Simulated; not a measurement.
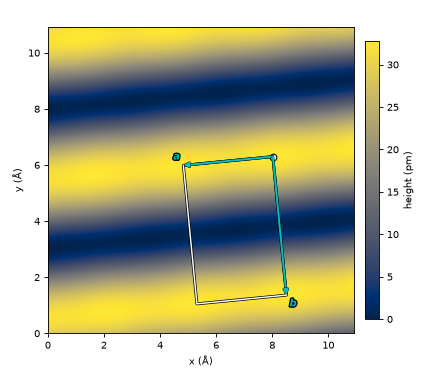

Constant-current image at a set point of 1.9 × 10⁻⁵ e/Å³ of Mg2Cd(001) (Amm2 bulk, the cell from a database of computed structures, not from a measurement, 12 atomic planes (those closer than 0.6 Å count as one), 15 Å, Mg-terminated), sample bias +1.00 V. The white outline is the surface cell of the coordinates below, with its origin (dot) on a lattice point and its vectors a and b marked.

Tersoff–Hamann simulation (s-wave tip); biases are sample biases. Bias windows are sharp sums over the levels of the k mesh.

Theory: DFT PBE, scalar-relativistic, plane waves, PAW. Cutoff 420 eV, 18 × 12 k-points, Gaussian smearing 0.1 eV, dipole correction. The slab is a cut without reconstruction beyond its cell, at the source's lattice constants, with its lower half held fixed and the rest relaxed. No spin polarisation. The run couldn't confirm all of its levels under its output density. The run warns that the functional's potential is rough in the thin density of the vacuum, where the tip is; weak contrasts and barriers may feel it.

```yaml
crystal:
  lattice:
    - [3.20474, 0.00000, 0.00000]
    - [0.00000, 4.96155, 0.00000]
    - [0.00000, 0.00000, 34.42962]
  atoms:
    - { symbol: Cd, position: [0.00000, 0.50000, 0.29045] }
    - { symbol: Mg, position: [0.50000, 0.00000, 0.31669] }
    - { symbol: Cd, position: [0.50000, 0.50000, 0.37077] }
    - { symbol: Mg, position: [0.00000, 0.00000, 0.39530] }
    - { symbol: Mg, position: [0.00000, 0.50000, 0.44875] }
    - { symbol: Mg, position: [0.50000, 0.00000, 0.47433] }
    - { symbol: Cd, position: [0.50000, 0.50000, 0.52692] }
    - { symbol: Mg, position: [0.00000, 0.00000, 0.55385] }
    - { symbol: Cd, position: [0.00000, 0.50000, 0.61064] }
    - { symbol: Mg, position: [0.50000, 0.00000, 0.63372] }
    - { symbol: Mg, position: [0.50000, 0.50000, 0.69045] }
    - { symbol: Mg, position: [0.00000, 0.00000, 0.71454] }
```

Which atoms or sites appear bright, which dark, and how strong is the contrast?

Answer. The brightest spots lie over the top Mg atoms and the sites above the Mg atoms 2.8 Å below the top plane; the darkest points are over the Mg atoms 0.8 Å below the top plane. The corrugation is 33 pm at a mean tip height of 5.0 Å.

Of two timed runs behind this (inputs of 12 atoms), the shorter took 4.6 min of wall time and the longer 8.2 min, on 2 threads of Intel Xeon at 2.5 GHz (Skylake/Cascade Lake). Among them: PBE relaxation, 4.6 min. Launch command: `dft run input.yaml --threads 2 --pin off --max-ram 4423MiB --backend cpu --events-out ev --progress --plain --runs-dir out`. The hosts were shared with other jobs. The program was a development build.
